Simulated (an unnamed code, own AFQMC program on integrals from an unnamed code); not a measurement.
# The palladium atom (triplet): AFQMC on the coupled-cluster ladder, def2-SVP, part 2 of 3

unnamed code, Gaussian basis, and an in-house AFQMC program on its integrals; all values are calculated; def2-SVP, frozen cores. Earlier steps stand in the parts before.

**12. Phaseless AFQMC, single-determinant trial on ROHF**

It reads the integrals that the CCSD(T) run on this determinant wrote.

On the command line:

```bash
afqmc ham --method phaseless --trial hf --walkers 4000 --populations 20 --least-time 40 --time-step 0.005 --steps-per-block 20 --equilibration-blocks 160 --max-blocks 4000 --target-error 0.0009500000000000001 --factor-cut 1e-05 --start spin_pure --seed 7850 --taylor-order 6
```

Standard output:

```text
orbitals 27  electrons 6 4  factors 208 of 226
reference energy -126.99998676 Eh
CCSD correlation -0.18671541 Eh in 8 cycles, weight of the determinant in the CISD state 0.9458
energy of the start -126.999987 Eh
 block  time / (1/Eh)  mean weight  energy / Eh
     1     0.100  1.0011  -127.073022
     2     0.200  1.0016  -127.113019
     3     0.300  1.0017  -127.137430
     4     0.400  1.0017  -127.151915
     5     0.500  1.0010  -127.159893
     6     0.600  1.0010  -127.168281
     7     0.700  1.0012  -127.174503
     8     0.800  1.0004  -127.171941
     9     0.900  1.0007  -127.175772
    10     1.000  0.9998  -127.178251
    13     1.300  1.0001  -127.183637
    19     1.900  0.9996  -127.188463
    25     2.500  1.0000  -127.193748
    31     3.100  0.9999  -127.190016
    37     3.700  1.0001  -127.189450
    43     4.300  1.0002  -127.188818
    49     4.900  0.9997  -127.191941
    55     5.500  1.0003  -127.191100
    61     6.100  0.9999  -127.193538
    67     6.700  1.0001  -127.191010
    73     7.300  1.0001  -127.193833
    79     7.900  1.0000  -127.191127
    85     8.500  1.0001  -127.189134
    91     9.100  0.9995  -127.190931
    97     9.700  0.9998  -127.193406
   103    10.300  1.0004  -127.193576
   109    10.900  1.0000  -127.193681
   115    11.500  0.9997  -127.188221
   121    12.100  1.0000  -127.188386
   127    12.700  0.9996  -127.191301
   133    13.300  0.9997  -127.187520
   139    13.900  1.0002  -127.189354
   145    14.500  1.0000  -127.188355
   151    15.100  0.9999  -127.191665
   157    15.700  0.9997  -127.188457
   163    16.300  0.9999  -127.190525
   169    16.900  1.0004  -127.192654
   175    17.500  1.0000  -127.190147
   181    18.100  0.9998  -127.191297
   187    18.700  1.0004  -127.186919
   193    19.300  0.9996  -127.188547
   199    19.900  1.0000  -127.186640
   205    20.500  0.9998  -127.191546
   211    21.100  1.0001  -127.191313
   217    21.700  0.9999  -127.186353
   223    22.300  1.0002  -127.185724
   229    22.900  0.9999  -127.187579
   235    23.500  1.0000  -127.186957
error from the spread of 20 populations
energy -127.189338 +/- 0.000690 Eh
```

Energy -3460.9982 ± 0.0188 eV. Caveats: constraint bias not in the error.

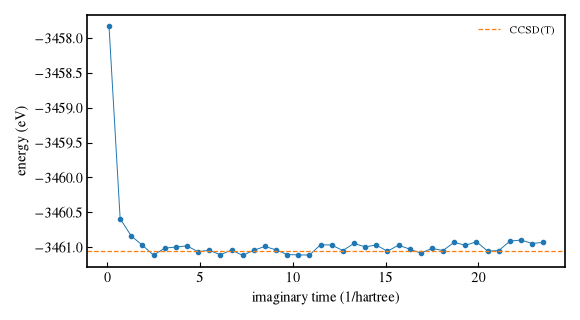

Block energies along the walk.

**13. Free-projection AFQMC, CISD trial on ROHF**

It reads the integrals that the CCSD(T) run on this determinant wrote.

On the command line:

```bash
afqmc ham --method free --trial cisd --walkers 4000 --time-step 0.03 --max-blocks 4000 --target-error 0.00038 --factor-cut 1e-05 --seed 464 --times 0,0.21,0.42,0.81,1.2,1.8,2.4,3 --taylor-order 8
```

Standard output:

```text
orbitals 27  electrons 6 4  factors 208 of 226
reference energy -126.99998676 Eh
CCSD correlation -0.18671541 Eh in 8 cycles, weight of the determinant in the CISD state 0.9458
repeat  energy at the last time / Eh  error
    10  -127.191188  0.000107
    20  -127.191298  0.000066
    30  -127.191252  0.000056
time / (1/Eh)  energy / Eh  error  mean overlap
  0.00  -127.186703  0.000013  1.0572
  0.21  -127.188953  0.000022  1.0576
  0.42  -127.189947  0.000023  1.0561
  0.81  -127.190712  0.000032  1.0553
  1.20  -127.190977  0.000040  1.0573
  1.80  -127.191202  0.000034  1.0581
  2.40  -127.191260  0.000043  1.0601
  3.00  -127.191255  0.000055  1.0639
energy -127.191255 +/- 0.000055 Eh
```

Energy -3461.0504 ± 0.0015 eV. Caveats: remainder of the start not in the error.

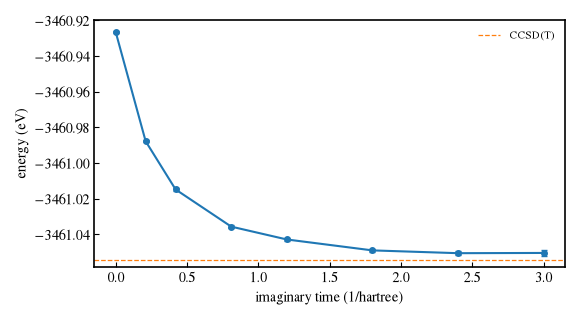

Energy against projection time, with error bars.

**14. CCSD(T) on UHF**

in.yaml

```yaml
crystal:
  periodic: [false, false, false]
  atoms:
    - {symbol: Pd, position_ang: [0.000000, 0.000000, 0.000000]}
basis:
  gaussian: {orbitals: def2-SVP}
magnetization: {spin_polarized: true, initial_magnetization: 2}
correlation: {method: ccsd_t, electrons: outside_noble_gas, hamiltonian_folder: ham}
```

On the command line:

```bash
dft run in.yaml --threads 1 --pin off --events-out ev --progress --plain --max-ram 24576MiB --backend cuda --devices 0, --max-vram 18GiB
```

Standard output (excerpt; [...] marks lines left out):

```text
Functional definition: HF
  name "HF"
  cite "Fock, Z. Phys. 61, 126 (1930) doi:10.1007/BF01340294"
  parent pbe
[...]
226 factors; integrals over basis functions are off by at most 7.3e-5 eV
[...]
mean field -3455.91607383 eV, -127.0025732092 hartree, gradient 2.0e-6 eV, S^2 2.001827; 18 other end points of the search recorded, 0 dependent functions left out
[...]
4 core orbitals not correlated: weight in the atoms' cores, before any rotation towards them, 1.000 or more for the frozen orbitals, at most 0.000 for the correlated occupied ones
reference -3455.91607383 eV, -127.0025732092 hartree; 6, 4 occupied and 21, 23 virtual orbitals, 226 factors
second order -5.09311260 eV of doubles, -0.00000000 eV of singles
cycle   1  -5.06927205 eV  change   -1.1e-6 eV  update   1.5e-6
perturbative correction -0.12739420 eV, -0.0046816506 hartree
Total energy: -3461.11274008 eV, -127.1935471715 hartree
```

Run time: 8.5 s. Hardware: 1 × NVIDIA H100 80GB HBM3 with 1 thread of AMD EPYC 7R13 (Zen 3), shared host; peak host memory 1.6 GiB.

From the report: ⟨S²⟩ of the determinant 2.002 (pure triplet: 2.00); correlation -5.1967 eV; T1 0.012; largest double amplitude 0.03.

This run also writes the integrals to the folder ham.

**15. CCSDT(Q) on UHF**

in.yaml

```yaml
crystal:
  periodic: [false, false, false]
  atoms:
    - {symbol: Pd, position_ang: [0.000000, 0.000000, 0.000000]}
basis:
  gaussian: {orbitals: def2-SVP}
magnetization: {spin_polarized: true, initial_magnetization: 2}
correlation: {method: ccsdt_q, electrons: outside_noble_gas}
```

Launched as before.

Standard output (excerpt; [...] marks lines left out):

```text
Functional definition: HF
  name "HF"
  cite "Fock, Z. Phys. 61, 126 (1930) doi:10.1007/BF01340294"
  parent pbe
[...]
301 factors; integrals over basis functions are off by at most 4.0e-8 eV
[...]
mean field -3455.91607436 eV, -127.0025732288 hartree, gradient 2.0e-6 eV, S^2 2.001827; 18 other end points of the search recorded, 0 dependent functions left out
[...]
reference -3455.91607436 eV, -127.0025732288 hartree; 6, 4 occupied and 21, 23 virtual orbitals, 301 factors
second order -5.09313407 eV of doubles, -0.00000000 eV of singles
cycle   1  -4.98707285 eV  change    1.1e-1 eV  update   5.6e-2
[...]
cycle  17  -5.19446821 eV  change   -5.5e-7 eV  update   4.2e-7
perturbative correction -0.00079615 eV, -0.0000292578 hartree
Total energy: -3461.11133872 eV, -127.1934956726 hartree
```

Wall time 10 s (1 × NVIDIA H100 80GB HBM3 with 1 thread of AMD EPYC 7R13 (Zen 3), shared host); peak host memory 1.6 GiB.

From the report: ⟨S²⟩ of the determinant 2.002 (pure triplet: 2.00); correlation -5.1953 eV; T1 0.012; largest double amplitude 0.03.

**16. CCSDTQ on UHF**

Edit in.yaml of step 15 so:

```diff
@@ -7,2 +7,2 @@
 magnetization: {spin_polarized: true, initial_magnetization: 2}
-correlation: {method: ccsdt_q, electrons: outside_noble_gas}
+correlation: {method: ccsdtq, electrons: outside_noble_gas}
```

The command is unchanged.

Standard output (excerpt; [...] marks lines left out):

```text
Functional definition: HF
  name "HF"
  cite "Fock, Z. Phys. 61, 126 (1930) doi:10.1007/BF01340294"
  parent pbe
[...]
301 factors; integrals over basis functions are off by at most 4.0e-8 eV
[...]
mean field -3455.91607436 eV, -127.0025732288 hartree, gradient 2.0e-6 eV, S^2 2.001827; 18 other end points of the search recorded, 0 dependent functions left out
[...]
4 core orbitals not correlated: weight in the atoms' cores, before any rotation towards them, 1.000 or more for the frozen orbitals, at most 0.000 for the correlated occupied ones
reference -3455.91607436 eV, -127.0025732288 hartree; 6, 4 occupied and 21, 23 virtual orbitals, 301 factors
second order -5.09313407 eV of doubles, -0.00000000 eV of singles
cycle   1  -4.98707285 eV  change    1.1e-1 eV  update   5.6e-2
[...]
cycle  19  -5.19777306 eV  change   -4.3e-7 eV  update   3.1e-7
Total energy: -3461.11384742 eV, -127.1935878656 hartree
```

Run time: 33 s. Hardware: 1 × NVIDIA H100 80GB HBM3 with 1 thread of AMD EPYC 7R13 (Zen 3), shared host; peak host memory 1.6 GiB.

From the report: ⟨S²⟩ of the determinant 2.002 (pure triplet: 2.00); correlation -5.1978 eV; T1 0.012; largest double amplitude 0.03.

**17. CCSD(T) on UHF**

in.yaml

```yaml
crystal:
  periodic: [false, false, false]
  atoms:
    - {symbol: Pd, position_ang: [0.000000, 0.000000, 0.000000]}
basis:
  gaussian: {orbitals: def2-TZVPP}
magnetization: {spin_polarized: true, initial_magnetization: 2}
correlation: {method: ccsd_t, electrons: outside_noble_gas}
```

The command is unchanged.

Standard output (excerpt; [...] marks lines left out):

```text
Functional definition: HF
  name "HF"
  cite "Fock, Z. Phys. 61, 126 (1930) doi:10.1007/BF01340294"
  parent pbe
[...]
404 factors; integrals over basis functions are off by at most 1.9e-4 eV
[...]
mean field -3456.77308963 eV, -127.0340679588 hartree, gradient 2.4e-6 eV, S^2 2.002553; 18 other end points of the search recorded, 0 dependent functions left out
[...]
4 core orbitals not correlated: weight in the atoms' cores, before any rotation towards them, 0.999 or more for the frozen orbitals, at most 0.000 for the correlated occupied ones
reference -3456.77308963 eV, -127.0340679588 hartree; 6, 4 occupied and 46, 48 virtual orbitals, 404 factors
second order -8.50030252 eV of doubles, -0.00000000 eV of singles
cycle   1  -8.07643818 eV  change    7.8e-7 eV  update   1.4e-6
perturbative correction -0.29358447 eV, -0.0107890302 hartree
Total energy: -3465.14311227 eV, -127.3416606177 hartree
```

Wall time 7 s (1 × NVIDIA H100 80GB HBM3 with 1 thread of AMD EPYC 7R13 (Zen 3), shared host); peak host memory 1.6 GiB.

From the report: ⟨S²⟩ of the determinant 2.003 (pure triplet: 2.00); correlation -8.3700 eV; T1 0.016; largest double amplitude 0.02.

**18. CCSD(T) on UHF**

Edit in.yaml of step 17 so:

```diff
@@ -5,3 +5,3 @@
 basis:
-  gaussian: {orbitals: def2-TZVPP}
+  gaussian: {orbitals: "def2-QZVPP.json"}
 magnetization: {spin_polarized: true, initial_magnetization: 2}
```

Same command.

Standard output (excerpt; [...] marks lines left out):

```text
Functional definition: HF
  name "HF"
  cite "Fock, Z. Phys. 61, 126 (1930) doi:10.1007/BF01340294"
  parent pbe
[...]
599 factors; integrals over basis functions are off by at most 8.1e-5 eV
[...]
mean field -3456.80742673 eV, -127.0353298241 hartree, gradient 3.2e-6 eV, S^2 2.002807; 18 other end points of the search recorded, 0 dependent functions left out
[...]
4 core orbitals not correlated: weight in the atoms' cores, before any rotation towards them, 0.999 or more for the frozen orbitals, at most 0.000 for the correlated occupied ones
reference -3456.80742673 eV, -127.0353298241 hartree; 6, 4 occupied and 78, 80 virtual orbitals, 599 factors
second order -9.28672055 eV of doubles, -0.00000000 eV of singles
cycle   1  -8.74355684 eV  change   -3.1e-6 eV  update   1.4e-6
perturbative correction -0.40323130 eV, -0.0148184770 hartree
Total energy: -3465.95421487 eV, -127.3714680884 hartree
```

Run time: 12 s. Hardware: 1 × NVIDIA H100 80GB HBM3 with 1 thread of AMD EPYC 7R13 (Zen 3), shared host; peak host memory 1.6 GiB.

From the report: ⟨S²⟩ of the determinant 2.003 (pure triplet: 2.00); correlation -9.1468 eV; T1 0.018; largest double amplitude 0.02.

**19. PBE (unrestricted)**

in.yaml

```yaml
crystal:
  periodic: [false, false, false]
  atoms:
    - {symbol: Pd, position_ang: [0.000000, 0.000000, 0.000000]}
basis:
  gaussian: {orbitals: def2-TZVP}
magnetization: {spin_polarized: true, initial_magnetization: 2}
hamiltonian: {xc: {name: PBE}}
output: {orbitals: {seedname: orbitals}}
```

On the command line:

```bash
dft run in.yaml --threads 1 --pin off --events-out ev --progress --plain --max-ram 8192MiB --backend cpu
```

Standard output (excerpt; [...] marks lines left out):

```text
Functional definition: PBE
  name "PBE"
  cite "Perdew, Burke & Ernzerhof, Phys. Rev. Lett. 77, 3865 (1996) doi:10.1103/PhysRevLett.77.3865"
  parent pbe
[...]
359 factors; their error is unknown
[...]
mean field -3479.05405145 eV, -127.8528782034 hartree, gradient 6.1e-6 eV, S^2 2.000539; 9 other end points of the search recorded, 0 dependent functions left out
reference -3479.05408681 eV, -127.8528795027 hartree; 10, 8 occupied and 30, 32 virtual orbitals, 359 factors
Total energy: -3479.05408681 eV, -127.8528795027 hartree
```

Wall time 4.1 s (1 thread of AMD EPYC 7R13 (Zen 3), shared host); peak memory 1.6 GiB.

From the report: ⟨S²⟩ of the determinant 2.001 (pure triplet: 2.00).

**20. r2SCAN (unrestricted)**

Edit in.yaml of step 19 so:

```diff
@@ -7,3 +7,2 @@
 magnetization: {spin_polarized: true, initial_magnetization: 2}
-hamiltonian: {xc: {name: PBE}}
-output: {orbitals: {seedname: orbitals}}
+hamiltonian: {xc: {name: r2SCAN}}
```

Same command.

Standard output (excerpt; [...] marks lines left out):

```text
Functional definition: r2SCAN
  name "r2SCAN"
  cite "Furness, Kaplan, Ning, Perdew & Sun, J. Phys. Chem. Lett. 11, 8208 (2020) doi:10.1021/acs.jpclett.0c02405"
  cite "Furness, Kaplan, Ning, Perdew & Sun, J. Phys. Chem. Lett. 11, 9248 (2020) doi:10.1021/acs.jpclett.0c03077"
  parent r2scan
[...]
359 factors; their error is unknown
[...]
mean field -3479.66726033 eV, -127.8754132138 hartree, gradient 9.3e-6 eV, S^2 2.001408; 10 other end points of the search recorded, 0 dependent functions left out
reference -3479.66727941 eV, -127.8754139150 hartree; 10, 8 occupied and 30, 32 virtual orbitals, 359 factors
Total energy: -3479.66727941 eV, -127.8754139150 hartree
```

It took 12 s on 1 thread of AMD EPYC 7R13 (Zen 3), shared host; peak memory 1.6 GiB.

From the report: ⟨S²⟩ of the determinant 2.001 (pure triplet: 2.00).

**21. PBE0 (unrestricted)**

Edit in.yaml of step 20 so:

```diff
@@ -7,2 +7,3 @@
 magnetization: {spin_polarized: true, initial_magnetization: 2}
-hamiltonian: {xc: {name: r2SCAN}}
+hamiltonian: {xc: {name: PBE0}}
+output: {orbitals: {seedname: orbitals}}
```

Same command.

Standard output (excerpt; [...] marks lines left out):

```text
Functional definition: PBE0
  name "PBE0"
  cite "Adamo & Barone, J. Chem. Phys. 110, 6158 (1999) doi:10.1063/1.478522"
  cite "Perdew, Burke & Ernzerhof, Phys. Rev. Lett. 77, 3865 (1996) doi:10.1103/PhysRevLett.77.3865"
  parent pbe
[...]
266 factors; integrals over basis functions are off by at most 2.6e-4 eV
[...]
mean field -3478.45749588 eV, -127.8309551904 hartree, gradient 4.3e-6 eV, S^2 2.000635; 10 other end points of the search recorded, 0 dependent functions left out
reference -3478.45752175 eV, -127.8309561410 hartree; 10, 8 occupied and 30, 32 virtual orbitals, 266 factors
Total energy: -3478.45752175 eV, -127.8309561410 hartree
```

It took 6 s on 1 thread of AMD EPYC 7R13 (Zen 3), shared host; peak memory 1.6 GiB.

From the report: ⟨S²⟩ of the determinant 2.001 (pure triplet: 2.00).

**22. B3LYP (unrestricted)**

Edit in.yaml of step 21 so:

```diff
@@ -7,3 +7,2 @@
 magnetization: {spin_polarized: true, initial_magnetization: 2}
-hamiltonian: {xc: {name: PBE0}}
-output: {orbitals: {seedname: orbitals}}
+hamiltonian: {xc: {name: B3LYP}}
```

The command is unchanged.

Standard output (excerpt; [...] marks lines left out):

```text
Functional definition: B3LYP
  name "B3LYP"
  cite "Stephens, Devlin, Chabalowski & Frisch, J. Phys. Chem. 98, 11623 (1994) doi:10.1021/j100096a001"
  cite "Becke, Phys. Rev. A 38, 3098 (1988) doi:10.1103/PhysRevA.38.3098"
  cite "Lee, Yang & Parr, Phys. Rev. B 37, 785 (1988) doi:10.1103/PhysRevB.37.785"
  cite "Vosko, Wilk & Nusair, Can. J. Phys. 58, 1200 (1980) doi:10.1139/p80-159"
[...]
359 factors; their error is unknown
[...]
mean field -3480.05577690 eV, -127.8896909346 hartree, gradient 7.0e-6 eV, S^2 2.000290; 5 other end points of the search recorded, 0 dependent functions left out
reference -3480.05593047 eV, -127.8896965780 hartree; 10, 8 occupied and 30, 32 virtual orbitals, 359 factors
Total energy: -3480.05593047 eV, -127.8896965780 hartree
```

It took 3.3 s on 1 thread of AMD EPYC 7R13 (Zen 3), shared host; peak memory 1.6 GiB.

From the report: ⟨S²⟩ of the determinant 2.000 (pure triplet: 2.00).

**23. wB97M-V (unrestricted)**

Edit in.yaml of step 22 so:

```diff
@@ -7,2 +7,3 @@
 magnetization: {spin_polarized: true, initial_magnetization: 2}
-hamiltonian: {xc: {name: B3LYP}}
+hamiltonian: {xc: {name: wB97M-V}}
+output: {orbitals: {seedname: orbitals}}
```

The command is unchanged.

Standard output (excerpt; [...] marks lines left out):

```text
Functional definition: wB97M-V
  name "wB97M-V"
  cite "Mardirossian & Head-Gordon, J. Chem. Phys. 144, 214110 (2016) doi:10.1063/1.4952647"
  cite "Becke, J. Chem. Phys. 107, 8554 (1997) doi:10.1063/1.475007"
  cite "Vydrov & Van Voorhis, J. Chem. Phys. 133, 244103 (2010) doi:10.1063/1.3521275"
  # Of w^i u^j: cxij and so on, Table III.
[...]
  gx(w, u) = 1 - cx + cx01*u + cx10*w
[...]
      + integral(e_c_pw_mod_opposite_spin*gos(b97_w_opposite, b97_u_opposite)) + vv10(b, c)
359 factors; their error is unknown
69 factors; integrals over basis functions are off by at most 3.8e-5 eV
[...]
mean field -3476.48230631 eV, -127.7583683126 hartree, gradient 6.1e-6 eV, S^2 2.000774; 1 other end points of the search recorded, 0 dependent functions left out
reference -3476.48233776 eV, -127.7583694685 hartree; 10, 8 occupied and 30, 32 virtual orbitals, 359 factors
Total energy: -3476.48233776 eV, -127.7583694685 hartree
```

Run time: 6.5 s. Hardware: 1 thread of AMD EPYC 7R13 (Zen 3), shared host; peak memory 1.6 GiB.

From the report: ⟨S²⟩ of the determinant 2.001 (pure triplet: 2.00).

**24. B2PLYP (unrestricted)**

Edit in.yaml of step 23 so:

```diff
@@ -7,3 +7,3 @@
 magnetization: {spin_polarized: true, initial_magnetization: 2}
-hamiltonian: {xc: {name: wB97M-V}}
-output: {orbitals: {seedname: orbitals}}
+hamiltonian: {xc: {name: B2PLYP}}
+correlation: {electrons: outside_noble_gas}
```

Launched as before.

Standard output (excerpt; [...] marks lines left out):

```text
Functional definition: B2PLYP
  name "B2PLYP"
  cite "Grimme, J. Chem. Phys. 124, 034108 (2006) doi:10.1063/1.2148954"
  cite "Becke, Phys. Rev. A 38, 3098 (1988) doi:10.1103/PhysRevA.38.3098"
  cite "Lee, Yang & Parr, Phys. Rev. B 37, 785 (1988) doi:10.1103/PhysRevB.37.785"
[...]
266 factors; integrals over basis functions are off by at most 2.6e-4 eV
[...]
mean field -3471.16972779 eV, -127.5631346531 hartree, gradient 1.1e-7 eV, S^2 2.000608; 7 other end points of the search recorded, 0 dependent functions left out
4 core orbitals not correlated: weight in the atoms' cores, before any rotation towards them, 1.000 or more for the frozen orbitals, at most 0.000 for the correlated occupied ones
reference -3471.16982483 eV, -127.5631382190 hartree; 6, 4 occupied and 30, 32 virtual orbitals, 266 factors
second order -7.36605344 eV of doubles, -0.00000000 eV of singles
Total energy: -3473.15865926 eV, -127.6362265362 hartree
```

It took 6.5 s on 1 thread of AMD EPYC 7R13 (Zen 3), shared host; peak memory 1.6 GiB.

From the report: ⟨S²⟩ of the determinant 2.001 (pure triplet: 2.00).

[end of part 2 of 3]
